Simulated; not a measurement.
# Te_F in BaLiF3 (Pm-3m), charge −1

How does the lattice of BaLiF3 (Pm-3m) respond to Te_F at charge −1, and which states lie at the filling edge? The model is a cell of 80 host atoms with 1 F taken out and 1 Te put in.

Program: an electronic-structure code. Level of theory: plane-wave PAW DFT, PBEsol; relaxation and single points of a defect supercell at fixed charge in a uniform background. Results are calculated unless marked as measured.

## (1) Set-up

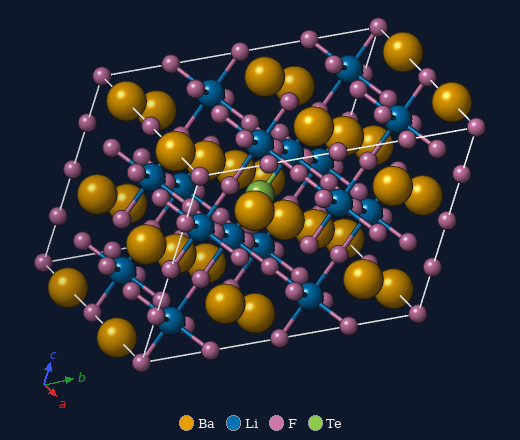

The cell as given, slightly off an axis (barium orange, lithium blue, fluorine pink, tellurium green). Some periodic images of atoms are drawn too.

The cell holds 80 atoms: 16 Ba, 16 Li, 47 F and 1 Te. Cell: a = 11.197 Å, b = 11.197 Å, c = 11.197 Å, α = 60.0°, β = 60.0°, γ = 60.0°. It derives from BaLiF3 (space group Pm-3m). Nearest the centre at fractional (0.500, 0.250, 0.750): Te55 at 0.00 Å, Li14 at 1.98 Å, Li53 at 1.98 Å, F49 at 2.80 Å, F40 at 2.80 Å, Ba41 at 2.80 Å, F58 at 2.80 Å, Ba71 at 2.80 Å. The cell carries charge −1.

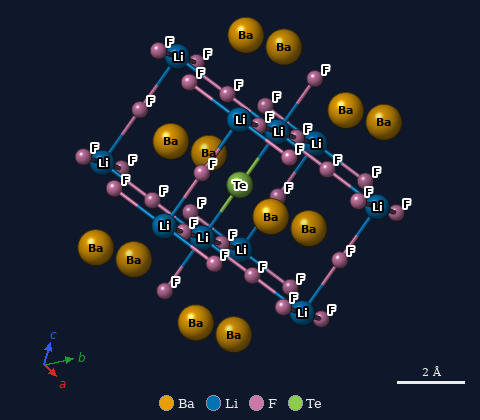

The atoms within 5 Å of the centre.

Screening for the image-charge correction: ε∞ = 2.69, ε0 = 15.66, computed on the host (DFPT, PBEsol).

The cell's shortest repeat is 11.2 Å.

## (2) Relaxation, PBEsol

Each atom starts 0.05 Å or so off its site in a random direction: a symmetric start keeps its symmetry, and would miss off-centre moves and Jahn–Teller distortions. Forces are taken at one point at (¼, ¼, ¼). The cell holds 1 electron more than the neutral one, with a uniform background that keeps it neutral on the whole.

qm1.relax/input.yaml

```yaml
crystal:
  lattice:
    - [0.0, 7.91722089, 7.91722089]
    - [7.91722089, 0.0, 7.91722089]
    - [7.91722089, 7.91722089, 0.0]
  atoms:
    - { symbol: Ba, position: [0.0, 0.0, 0.0] }
    - { symbol: Ba, position: [0.25, 0.25, 0.25] }
    - { symbol: Li, position: [0.125, 0.125, 0.125] }
    - { symbol: Li, position: [0.375, 0.375, 0.375] }
    - { symbol: F, position: [0.0, 0.25, 0.25] }
    - { symbol: F, position: [0.25, 0.0, 0.0] }
    - { symbol: F, position: [0.0, 0.0, 0.25] }
    - { symbol: F, position: [0.25, 0.25, 0.0] }
    - { symbol: F, position: [0.0, 0.25, 0.0] }
    - { symbol: F, position: [0.25, 0.0, 0.25] }
    - { symbol: Ba, position: [0.0, 0.0, 0.5] }
    - { symbol: Ba, position: [0.25, 0.25, 0.75] }
    - { symbol: Li, position: [0.125, 0.125, 0.625] }
    - { symbol: Li, position: [0.375, 0.375, 0.875] }
    - { symbol: F, position: [0.0, 0.25, 0.75] }
    - { symbol: F, position: [0.25, 0.0, 0.5] }
    - { symbol: F, position: [0.0, 0.0, 0.75] }
    - { symbol: F, position: [0.25, 0.25, 0.5] }
    - { symbol: F, position: [0.0, 0.25, 0.5] }
    - { symbol: F, position: [0.25, 0.0, 0.75] }
    - { symbol: Ba, position: [0.0, 0.5, 0.0] }
    - { symbol: Ba, position: [0.25, 0.75, 0.25] }
    - { symbol: Li, position: [0.125, 0.625, 0.125] }
    - { symbol: Li, position: [0.375, 0.875, 0.375] }
    - { symbol: F, position: [0.0, 0.75, 0.25] }
    - { symbol: F, position: [0.25, 0.5, 0.0] }
    - { symbol: F, position: [0.0, 0.5, 0.25] }
    - { symbol: F, position: [0.25, 0.75, 0.0] }
    - { symbol: F, position: [0.0, 0.75, 0.0] }
    - { symbol: F, position: [0.25, 0.5, 0.25] }
    - { symbol: Ba, position: [0.0, 0.5, 0.5] }
    - { symbol: Ba, position: [0.25, 0.75, 0.75] }
    - { symbol: Li, position: [0.125, 0.625, 0.625] }
    - { symbol: Li, position: [0.375, 0.875, 0.875] }
    - { symbol: F, position: [0.0, 0.75, 0.75] }
    - { symbol: F, position: [0.25, 0.5, 0.5] }
    - { symbol: F, position: [0.0, 0.5, 0.75] }
    - { symbol: F, position: [0.25, 0.75, 0.5] }
    - { symbol: F, position: [0.0, 0.75, 0.5] }
    - { symbol: F, position: [0.25, 0.5, 0.75] }
    - { symbol: Ba, position: [0.5, 0.0, 0.0] }
    - { symbol: Ba, position: [0.75, 0.25, 0.25] }
    - { symbol: Li, position: [0.625, 0.125, 0.125] }
    - { symbol: Li, position: [0.875, 0.375, 0.375] }
    - { symbol: F, position: [0.5, 0.25, 0.25] }
    - { symbol: F, position: [0.75, 0.0, 0.0] }
    - { symbol: F, position: [0.5, 0.0, 0.25] }
    - { symbol: F, position: [0.75, 0.25, 0.0] }
    - { symbol: F, position: [0.5, 0.25, 0.0] }
    - { symbol: F, position: [0.75, 0.0, 0.25] }
    - { symbol: Ba, position: [0.5, 0.0, 0.5] }
    - { symbol: Ba, position: [0.75, 0.25, 0.75] }
    - { symbol: Li, position: [0.625, 0.125, 0.625] }
    - { symbol: Li, position: [0.875, 0.375, 0.875] }
    - { symbol: Te, position: [0.5, 0.25, 0.75] }
    - { symbol: F, position: [0.75, 0.0, 0.5] }
    - { symbol: F, position: [0.5, 0.0, 0.75] }
    - { symbol: F, position: [0.75, 0.25, 0.5] }
    - { symbol: F, position: [0.5, 0.25, 0.5] }
    - { symbol: F, position: [0.75, 0.0, 0.75] }
    - { symbol: Ba, position: [0.5, 0.5, 0.0] }
    - { symbol: Ba, position: [0.75, 0.75, 0.25] }
    - { symbol: Li, position: [0.625, 0.625, 0.125] }
    - { symbol: Li, position: [0.875, 0.875, 0.375] }
    - { symbol: F, position: [0.5, 0.75, 0.25] }
    - { symbol: F, position: [0.75, 0.5, 0.0] }
    - { symbol: F, position: [0.5, 0.5, 0.25] }
    - { symbol: F, position: [0.75, 0.75, 0.0] }
    - { symbol: F, position: [0.5, 0.75, 0.0] }
    - { symbol: F, position: [0.75, 0.5, 0.25] }
    - { symbol: Ba, position: [0.5, 0.5, 0.5] }
    - { symbol: Ba, position: [0.75, 0.75, 0.75] }
    - { symbol: Li, position: [0.625, 0.625, 0.625] }
    - { symbol: Li, position: [0.875, 0.875, 0.875] }
    - { symbol: F, position: [0.5, 0.75, 0.75] }
    - { symbol: F, position: [0.75, 0.5, 0.5] }
    - { symbol: F, position: [0.5, 0.5, 0.75] }
    - { symbol: F, position: [0.75, 0.75, 0.5] }
    - { symbol: F, position: [0.5, 0.75, 0.5] }
    - { symbol: F, position: [0.75, 0.5, 0.75] }
  host:
    repeats: [2, 2, 2]
    atoms:
      - { symbol: Ba, position: [0.0, 0.0, 0.0] }
      - { symbol: Ba, position: [0.5, 0.5, 0.5] }
      # ... 8 more atoms of the perfect host
total_charge: -1
basis:
  ecutwfc: 420
  xc_grid: 2
hamiltonian:
  xc: pbesol
kpoints:
  mp_grid: { grid: [1, 1, 1], shift: [0.25, 0.25, 0.25] }
scf:
  occupations: { method: fixed }
  max_iter: 60
output:
  forces: true
  charged_corrections:
    epsilon: 2.69
    static_epsilon: 15.66
    defect_position: [0.5, 0.25, 0.75]
relax:
  f_tol: 0.02
  max_steps: 80
  random_displacement: { amplitude: 0.05, seed: 5696 }
checkpoint:
  write: "../qm1.relax.run"
  compress: false
  write_wavefunctions: true
  write_every: 100000
```

On the command line:

```
$ dft run input.yaml --threads 4 --pin off --max-ram 6594MiB --backend cpu --events-out ev --progress --plain --runs-dir out
```

Numbers of over 12 decimals in the logs are rounded to 6 here.

Log:

```text
[... repeated set-up lines and file paths are left out, and long positions are rounded to six places ...]
Engine: dft, aarch64-unknown-linux-gnu
Pseudopotentials: kind: paw
Pseudopotential: Ba, paw, valence charge 10, recommended cutoff 420 eV (normal), Ba.paw
Pseudopotential: Li, paw, valence charge 3, recommended cutoff 420 eV (normal), Li.paw
Pseudopotential: F, paw, valence charge 7, recommended cutoff 420 eV (normal), F.paw
Pseudopotential: Te, paw, valence charge 16, recommended cutoff 420 eV (normal), Te.paw
Functional definition: PBEsol
  exchange = pbesol_x
  correlation = pbesol_c
Crystal: 80 atoms, lattice volume = 992.541 Å³
Basis set: ecut = 420 eV, 19579 PW (Γ), exchange–correlation on 150×150×150 points (8 copies of the dense FFT grid, shifted against one another)
Bands: 357, of which v1, the nominal top of the filled ones, is band 277 counted from 1 (276 counted from 0)
Symmetry: 1 space group operations
k-points: 1
Non-local potential: Ba, projectors of the file, l = 0: 3, l = 1: 2, l = 2: 2, l = 3: 2
Non-local potential: Li, projectors of the file, l = 0: 3, l = 1: 2, l = 2: 1
Non-local potential: F, projectors of the file, l = 0: 2, l = 1: 2, l = 2: 1
Non-local potential: Te, projectors of the file, l = 0: 2, l = 1: 2, l = 2: 2, l = 3: 2
PAW form: soft (Blöchl's): semilocal exchange-correlation on the pseudo side does not see the compensation charge
PAW frozen core: Ba, regenerated for the run's functional, and the local potential with it (the file was generated under x = pbe(κ = 0.804, μ = 0.219515), c = pbe(β = 0.066725))
PAW frozen core: F, regenerated for the run's functional, and the local potential with it (the file was generated under x = pbe(κ = 0.804, μ = 0.219515), c = pbe(β = 0.066725))
PAW frozen core: Te, regenerated for the run's functional, and the local potential with it (the file was generated under x = pbe(κ = 0.804, μ = 0.219515), c = pbe(β = 0.066725))
PAW one-centre angular grid: Ba, 194 points (default); XC on 64 Gauss nodes
PAW one-centre angular grid: Li, 110 points (default); XC on 64 Gauss nodes
PAW one-centre angular grid: F, 110 points (default); XC on 64 Gauss nodes
PAW one-centre angular grid: Te, 590 points (default); XC on 64 Gauss nodes
Initial density: superposition of atomic densities (neutral atoms scaled as one to the charged cell's electrons: chi_scale 0, normalization atom), corrected by the library's trained network
Initial wavefunctions: pseudopotential atomic-orbital guess
Functional: x = pbesol(κ = 0.804, μ = 0.123457), c = pbesol(β = 0.046)
SCF iter   1: F=—  HF=-141699.363160 eV  |F-HF|=—  |Δ(HF+E_count)|=         —  Δρ=2.07e-2  dr2=3.30e0  ethr=1.77e-3  ⟨swp⟩=6.0  Hψ=1305  notcnv=0  defer=78
preconditioner: auto → Resta (q_TF=auto, 2.476 Å⁻¹)  ε∞=3.6  [insulator: Δε(μ)=3.064 eV  Ē_g=16.089 eV  n_scr=258 (ndim 8)  ℏωp=25.8 eV  f_vac=0.000  ε∞_Penn≈3.6]
SCF iter   2: F=—  HF=-141698.436511 eV  |F-HF|=—  |Δ(HF+E_count)|=   9.27e-1  Δρ=4.50e-3  dr2=2.31e-1  ethr=5.95e-4  ⟨swp⟩=3.0  Hψ=517  notcnv=0  defer=78
SCF iter   3: F=—  HF=-141698.383834 eV  |F-HF|=—  |Δ(HF+E_count)|=   5.27e-2  Δρ=1.79e-3  dr2=7.42e-2  ethr=4.16e-5  ⟨swp⟩=4.0  Hψ=520  notcnv=0  defer=78
SCF iter   4: F=—  HF=-141698.365008 eV  |F-HF|=—  |Δ(HF+E_count)|=   1.88e-2  Δρ=7.75e-4  dr2=1.58e-2  ethr=1.34e-5  ⟨swp⟩=5.0  Hψ=549  notcnv=0  defer=78
SCF iter   5: F=—  HF=-141698.360292 eV  |F-HF|=—  |Δ(HF+E_count)|=   4.72e-3  Δρ=2.19e-4  dr2=8.07e-4  ethr=2.85e-6  ⟨swp⟩=4.0  Hψ=571  notcnv=0  defer=78
SCF iter   6: F=—  HF=-141698.361213 eV  |F-HF|=—  |Δ(HF+E_count)|=   9.21e-4  Δρ=7.45e-5  dr2=4.35e-5  ethr=1.46e-7  ⟨swp⟩=3.0  Hψ=560  notcnv=0  defer=78
SCF iter   7: F=-141698.361205 eV  HF=-141698.361206 eV  |F-HF|=1.07e-6  |Δ(HF+E_count)|=   7.54e-6  Δρ=2.09e-5  dr2=3.49e-6  ethr=1.81e-9  ⟨swp⟩=5.0  Hψ=1196  notcnv=0
SCF 1 converged in 7 iterations: F = -141698.361205 eV  dr2 = 3.49e-6
  greatest PAW one-centre occupation: 1.000 electrons in one spin orbital (limit 2), on the Li atom at site 13 (counted from 0), in its partial waves of l = 0
relax step   1: F+E_penalty+E_count = -141698.36120483 eV  Δ(F+E_penalty+E_count) = +0.000e0 eV  max|allowed force component| = 5.563e0 eV/Å  Δτ_max = 0.0000 Å  (7 SCF iters, dr2 threshold 1.00e-5 eV, accepted)
[... the SCF cycles and remarks between the steps are left out from here to the last step ...]
relax step   2: F+E_penalty+E_count = -141701.26909704 eV  Δ(F+E_penalty+E_count) = -2.908e0 eV  max|allowed force component| = 2.850e0 eV/Å  Δτ_max = 0.1976 Å  (6 SCF iters, dr2 threshold 1.00e-4 eV, accepted)
relax step   3: F+E_penalty+E_count = -141702.85123792 eV  Δ(F+E_penalty+E_count) = -1.582e0 eV  max|allowed force component| = 1.207e0 eV/Å  Δτ_max = 0.2000 Å  (6 SCF iters, dr2 threshold 1.00e-4 eV, accepted)
relax step   4: F+E_penalty+E_count = -141703.22451627 eV  Δ(F+E_penalty+E_count) = -3.733e-1 eV  max|allowed force component| = 1.282e-1 eV/Å  Δτ_max = 0.1572 Å  (5 SCF iters, dr2 threshold 1.00e-4 eV, accepted)
relax step   5: F+E_penalty+E_count = -141703.23806016 eV  Δ(F+E_penalty+E_count) = -1.354e-2 eV  max|allowed force component| = 1.771e-2 eV/Å  Δτ_max = 0.0245 Å  (6 SCF iters, dr2 threshold 1.03e-6 eV, accepted)
iter 1 solved again at ethr=6.30e-11 eV; its pass at ethr=3.10e-3 eV (dr2=3.49e-7 eV) is discarded
SCF iter   1: F=—  HF=-141703.238201 eV  |F-HF|=—  |Δ(HF+E_count)|=         —  Δρ=7.54e-6  dr2=3.50e-7  ethr=6.30e-11  ⟨swp⟩=1.0  Hψ=858  notcnv=0  defer=76
SCF iter   2: F=—  HF=-141703.238060 eV  |F-HF|=—  |Δ(HF+E_count)|=   1.41e-4  Δρ=2.49e-6  dr2=5.15e-8  ethr=1.81e-11  ⟨swp⟩=3.0  Hψ=1473  notcnv=0
SCF iter   3: F=-141703.238060 eV  HF=-141703.238060 eV  |F-HF|=6.72e-9  |Δ(HF+E_count)|=   6.84e-9  Δρ=1.25e-6  dr2=1.81e-8  ethr=9.30e-12  ⟨swp⟩=2.0  Hψ=893  notcnv=0
SCF 6 converged in 3 iterations: F = -141703.238060 eV  dr2 = 1.81e-8
relax step   6: F+E_penalty+E_count = -141703.23806033 eV  Δ(F+E_penalty+E_count) = -1.778e-7 eV  max|allowed force component| = 1.771e-2 eV/Å  Δτ_max = 0.0000 Å  (3 SCF iters, accepted)
NSCF: frozen V_eff on 1 k-points
the band table was solved once a step of the walk had ended and its energy, with any forces and stress, was formed, with the checks that follow a solve (1592 applications of the Hamiltonian). They found nothing against the state; [...]
SCF converged after 3 iterations
Free energy (F): -141703.238060 eV
Harris-Foulkes:  -141703.238060 eV  (|F-HF|=6.72e-9)
Internal energy: -141703.238060 eV  (E = F + TS)
E sigma→0 (E₀):  -141703.238060 eV
Fermi energy:    9.312969 eV
--- Per-component energies (eV) ---
  E_band       = -2318.982693
  E_kinetic    = 13040.550353
  E_local      = -30559.554757  (includes V_loc(G=0)·N_el)
  E_nonlocal   = 3571.673473
  E_hartree    = 11624.462797
  E_xc         = -6735.866639
  E_vxc        = -7362.601483  (∫ρ·V_xc dr)
  E_paw        = -96252.723007  (= ΣΔE_a)
  E_vpaw       = -4258.071537  (= ΣTr[D̂ρ^β])
  E_aug_tail   = 0.096248  (compensation charges beyond the density's cutoff)
  E_ewald      = -36396.669077
  E_core_change = 4.792549  (= ΣΔE_core)
  E_smearing   = -0.000000  (= −TS)
  E_closure    = -0.000000  (closes the sum)
  E_deformation_potential = -18.684187  (in the stress; not in F)
  Σ components = -141703.238060   (vs F -141703.238060, Δ=0.00e0)
--- Forces (eV/Å), atoms counted from 1 ---
  atom   1  Ba     0.00117423     0.00594132    -0.00393748
  atom   2  Ba     0.00166003     0.00082702    -0.00118157
  [... 5 atoms left out ...]
  atom   8  F     -0.00859439    -0.00032103     0.00342607
  [... 5 atoms left out ...]
  atom  14  Li    -0.01316718     0.00262198     0.00159921
  [... 26 atoms left out ...]
  atom  41  Ba     0.00738868    -0.00007160     0.00064196
  [... 7 atoms left out ...]
  atom  49  F     -0.00864675    -0.00705298     0.00153430
  [... 2 atoms left out ...]
  atom  52  Ba     0.01771333    -0.00114294    -0.00136421
  atom  53  Li     0.01427093    -0.00164071    -0.00067853
  [... 1 atom left out ...]
  atom  55  Te     0.00001477    -0.00329977     0.00167907
  [... 2 atoms left out ...]
  atom  58  F      0.00834791     0.00024875    -0.00334853
  [... 1 atom left out ...]
  atom  60  F      0.00833620    -0.00174244     0.00016498
  [... 16 atoms left out ...]
  atom  77  F     -0.00907254     0.00047234    -0.00589795
  [... 3 atoms left out ...]
  max |Σ_I F_I| component: 4.07e-5 eV/Å
--- Charged-cell corrections in eV (Makov–Payne, q = -1.000 e, ε = 15.660) ---
  F (periodic)     = -141703.238060  (uncorrected; the corrections below are reported, never added to it)
  E_corr1          = +0.133123  (monopole, q²α_M/2εL)
  F Makov-Payne    = -141703.104937  (F + E_corr1; no measured alignment; for a localised charge, not one spread in a band: unchecked)
  no potential alignment in this run, which stands beside a crystal: run the host's input off dft write-host-input, and read the two finished runs by dft place-levels (neither reads a slab, a wire or a sheet, whose cell leaves a vacuum)
--- Band table (eV) ---
  k-point 0: bands = ["-34.9752", "-34.9745", "-34.9712", "-34.9705", [... 349 left out ...] "16.6150", "16.7565", "16.7871", "16.7982"]
--- Relaxed structure (6 steps of the walk, 6 accepted, 0 SCFs on fresh bases) ---
  F+E_penalty+E_count = -141703.23806033 eV   max|allowed force component| = 1.771e-2 eV/Å
  atoms:
    - { symbol: Ba, position: [0.000126, -0.001360, 0.001630] }
    - { symbol: Ba, position: [0.247511, 0.252382, 0.253237] }
    [... 5 atoms left out ...]
    - { symbol: F, position: [0.224944, 0.268829, 0.024807] }
    [... 5 atoms left out ...]
    - { symbol: Li, position: [0.348378, 0.401543, 0.901498] }
    [... 26 atoms left out ...]
    - { symbol: Ba, position: [0.500362, -0.019721, 0.019624] }
    [... 7 atoms left out ...]
    - { symbol: F, position: [0.481410, 0.268426, 0.025249] }
    [... 2 atoms left out ...]
    - { symbol: Ba, position: [0.770499, 0.249348, 0.749292] }
    - { symbol: Li, position: [0.651830, 0.098702, 0.598798] }
    [... 1 atom left out ...]
    - { symbol: Te, position: [0.500170, 0.249908, 0.750372] }
    [... 2 atoms left out ...]
    - { symbol: F, position: [0.775139, 0.231690, 0.475598] }
    [... 1 atom left out ...]
    - { symbol: F, position: [0.775293, -0.024603, 0.731576] }
    [... 16 atoms left out ...]
    - { symbol: F, position: [0.481547, 0.525100, 0.768229] }
    [... 3 atoms left out ...]
```

Run time: 95 s. Hardware: 4 threads of Arm Neoverse V2, shared host; peak memory 2.3 GiB.

Relaxation path:

```
step  energy less that of the first step (eV)  largest force component (eV/Å)
   1                                   0.0000                          5.5629
   2                                  -2.9079                          2.8495
   3                                  -4.4900                          1.2075
   4                                  -4.8633                          0.1282
   5                                  -4.8769                          0.0177
   6                                  -4.8769                          0.0177
```

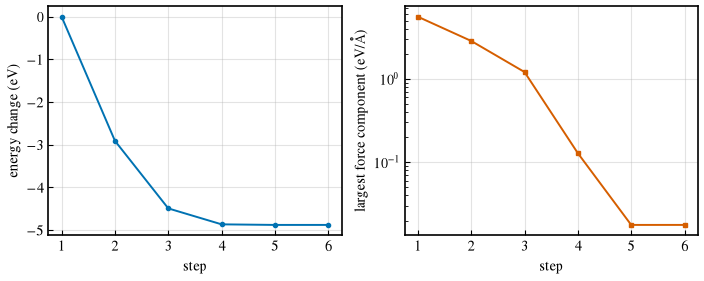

Energy and largest force along the relaxation.

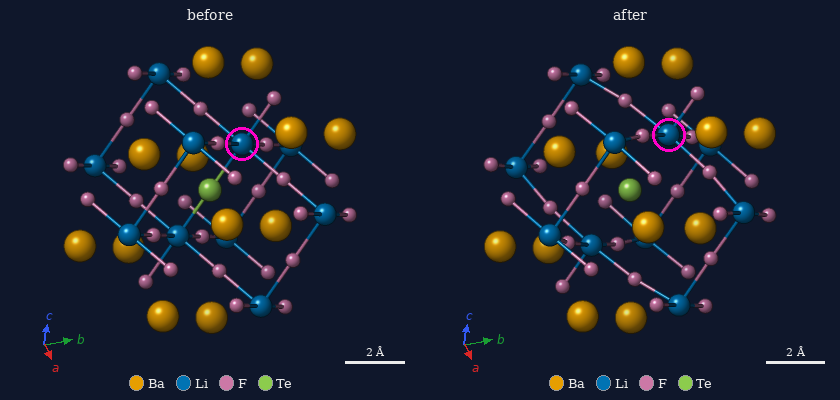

Before and after: the atoms that start within 5 Å of the centre. Li14, which moves most, is ringed if it is among them.

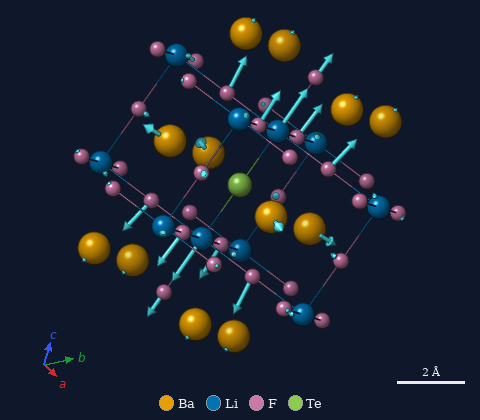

Displacements in the relaxation from the typed sites near the centre, exaggerated, the mean shift taken out; the longest in the cell stands for 0.42 Å.

The atoms that moved most (Å, from the sites as typed, ahead of the random displacement, the mean shift of all atoms taken out):

```
atom      dx      dy      dz  length
Li14   0.418  -0.003  -0.003   0.418
Li53  -0.418   0.003   0.002   0.418
 F57  -0.344   0.005  -0.050   0.347
 F49   0.344   0.050  -0.003   0.347
  F8   0.343  -0.004  -0.051   0.347
 F60  -0.343   0.052   0.003   0.347
 F59  -0.341  -0.050   0.003   0.345
 F77   0.341  -0.004   0.050   0.345
```

The largest force component ends at 0.0177 eV/Å, within the tolerance of 0.02 eV/Å. The energy fell by 4.88 eV, counted from the randomly displaced start.

Neighbours of Te55 at the end:

```
atom  distance (Å)
Li14         2.397
Li53         2.397
Ba41         3.017
Ba52         3.018
Ba12         3.018
Ba71         3.019
 F49         3.083
 F77         3.084
 F57         3.084
 F59         3.084
 F60         3.084
  F8         3.084
 F58         3.084
 F40         3.085
```

(Continued in part 2 of 2.)

[Logs are printed without paths, hosts, clocks, repeated set-up lines and the standing remarks that a program may print on its own settings, such as how far it seeks lower states.]

[Hosts, paths, dates, database ids (printed as entryN), source tags and the programs' standing remarks are cut or masked in the printed files.]

[A defect's name tells the site on which it was built; relaxed atoms can leave that site.]

[For some hosts the program warned that the k-mesh of the response run may be too coarse for force constants and the static dielectric constant; such warnings are not shown here.]
